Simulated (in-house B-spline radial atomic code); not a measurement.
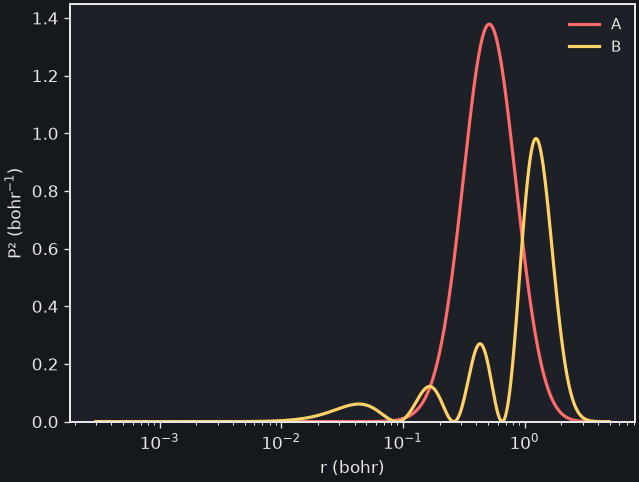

System: the Ho⁴⁺ ion, configuration [Xe] 4f9 (high spin). Theory: scalar-relativistic (spin-free one-electron X2C) LDA (Slater, VWN5), spin-polarised, spherical fractional occupations, Fermi nucleus, basis-set limit (computed with an in-house B-spline radial code). Radial functions and radii carry no picture-change correction.

The plot shows the radial probability densities P² of 5p up and 4f up.

> Which curve belongs to which orbital?

A is 4f up; B is 5p up. 4f up: outer maximum at 0.513 bohr, ⟨r⟩ = 0.737 bohr, 0 nodes, eigenvalue −57.7 eV; 5p up: outer maximum at 1.24 bohr, ⟨r⟩ = 1.39 bohr, 3 nodes, eigenvalue −71.4 eV.

The calculation behind this took 0.36 s on one thread (processor not recorded).
